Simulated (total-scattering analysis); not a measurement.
# S(Q) of amorphous CdTe

Amorphous CdTe at 300 K, in a periodic box of 1000 atoms; classical molecular dynamics, Stillinger-Weber II-VI potential (Zhou et al., Phys. Rev. B 88, 085309 (2013)). The density is 5.65 g/cm³. All curves are averages over 8.0 ps. How it was made: 1000 atoms placed at random at 6.23 g/cm³, melted at 2600 K for 8 ps, cooled at 100 K/ps. So fast a quench leaves no time for crystals.

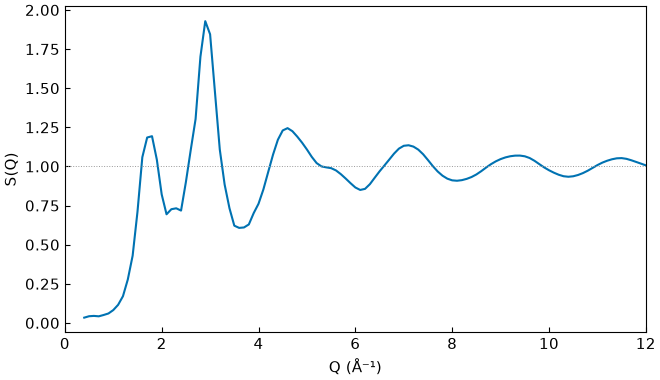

S(Q) has its highest peak at Q = 2.92 Å⁻¹, where it reaches about 1.9. The curve is the one for X-rays. A smaller peak comes before it, at 1.8 Å⁻¹. Further peaks follow at 4.6 and 7.1 Å⁻¹, lower and lower as S(Q) settles to 1. Beyond 6 Å⁻¹ the maxima of the curve follow one another every 2.20 Å⁻¹ or so. Such a ripple comes from one sharp distance of about 2π/2.20 = 2.9 Å: the nearest Cd–Te pairs, 2.85 Å apart.

Unless a measurement is named, the values are calculated.

Run time: 2.7 min on 1 thread of Arm Neoverse V1, shared host (LAMMPS, dynamics of 71193 steps in all, CdTe, 1000 atoms).
